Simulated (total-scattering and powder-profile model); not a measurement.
# How small crystallites broaden the lines of Al₂FeS₄

Al₂FeS₄ in the trigonal space group R3m; a = 3.596 Å and c = 37.001 Å (computed by DFT). The lines were simulated for neutrons of 1.594 Å with everything equal but the crystallites: large ones, ones of 30 nm and 8 nm, and ones with a microstrain of 0.2 %. The left panel shows the shape that the simulation gives one line, without its neighbours; the right one shows the widths of all lines.

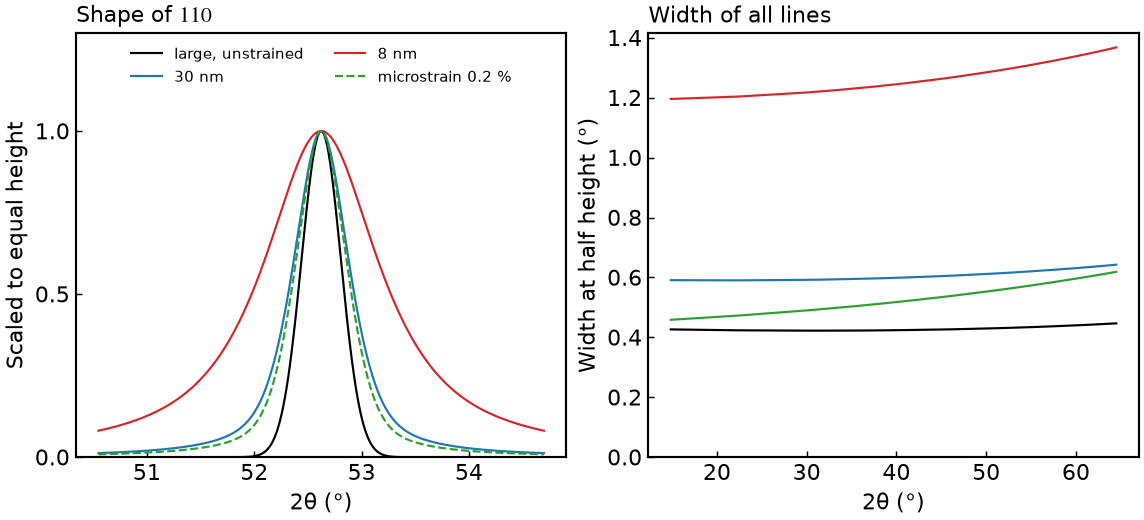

(110) at 52.6° is 0.432° wide for large, unstrained crystallites, which is the instrument's share, and 1.297° for crystallites of 8 nm. Scherrer's formula D = 0.9λ/(β cos θ), with the difference of 0.865° as β, gives 10.6 nm against the 8 nm put in; the two widths don't simply add, since the instrument's part is Gaussian and that of the size Lorentzian. Microstrain, a spread of the lattice constants, broadens lines by 4ε tan θ and so acts most at high angles (0.459° to 0.619° wide over this range at 0.2 %), while the size broadens them by 1/cos θ, nearly evenly at low angles. That difference tells the two apart. The run says nothing on whether this crystal structure is the stable one.
